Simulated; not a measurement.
# LiMnPO₄: which moments are parallel?

Lithiophilite (LiMnPO₄) in the orthorhombic space group Pnma. Collinear spins, PBEsol+U. Red arrows stand for moments up, blue ones for moments down; the arrows' direction in space is only a way to draw them. Other atoms are drawn small. Thin lines mark a cell that repeats in the calculation.

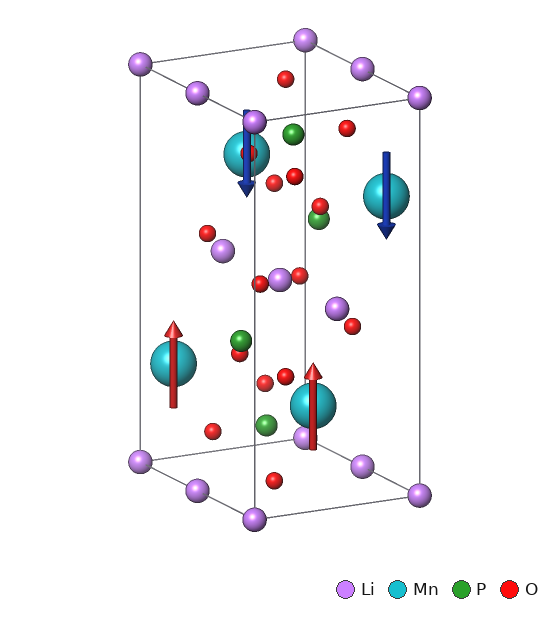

The Mn atoms carry 4.21 μB each, as the program attributes them to the atoms. Counted once each, as many moments point up as down, so the order is antiferromagnetic. Seen from any one Mn atom, all four Mn at 3.92 Å are parallel; both Mn at 4.74 Å are parallel; both Mn at 5.50 Å are antiparallel. Whether this order is the lowest in energy takes runs of other orders to tell.

Cost of the run (SCF, PBEsol+U, spin-polarised, LiMnPO4, 28 atoms, k-mesh 4×4×6, cutoff 420 eV): 3.7 s of wall time on 1 × NVIDIA GB200 (shared by up to 2 runs) with 32 threads of Arm Neoverse V2, shared host.
